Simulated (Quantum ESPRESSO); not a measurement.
# RbBr: density of states by element and shell

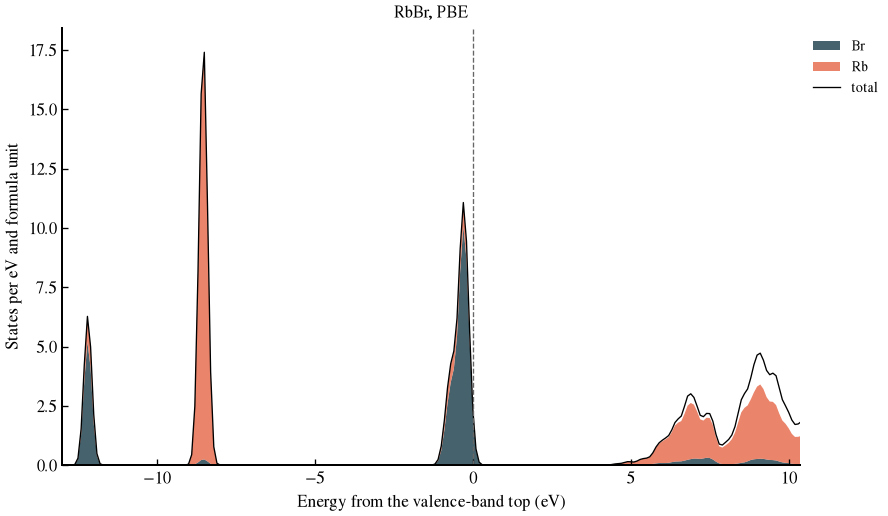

RbBr (space group Fm3̄m, No. 225); a = 6.854 Å. A PBE calculation by Quantum ESPRESSO (a plane-wave cutoff of 544 eV and 8 × 8 × 8 k-points). The curves are smoothed (Gaussian, σ = 0.1 eV). Zero is the top of the valence band. Much of the empty weight without a curve is what the projection leaves unassigned; the run counts them as Rb 5p, though other empty shells have a part in them.

The uppermost 1 eV of the filled states is mainly Br 4p (88 %). The gap is 4.4 eV wide. The tallest filled peak in the plot stands near −8.5 eV and is almost purely Rb 4p (97 %). Three groups of filled states stand apart in the plot, at least 3.2 eV from each other: 6 electrons per formula unit between −1.0 and 0.0 eV (Br 4p leads), 6 electrons per formula unit between −8.8 and −8.3 eV (Rb 4p leads) and 2 electrons per formula unit between −12.4 and −12.0 eV (Br 4s leads).

PBE as a rule gives too small a gap.

Measured cost of this study's runs, whether or not they are used above (PBE, RbBr, 2 atoms, k-mesh 8×8×8, cutoff 544.2 eV), all on 4 MPI ranks of AMD EPYC 9B45 (Zen 5), shared host:

| program | run | wall time |
| --- | --- | --- |
| Quantum ESPRESSO's pw.x | SCF | 3.6 s |
| Quantum ESPRESSO's projwfc.x | projections | 1.1 s |

Each time is that of one step. Some steps read the files of earlier runs, which need not all be listed here.

[This study's Quantum ESPRESSO runs used version 7.5.]
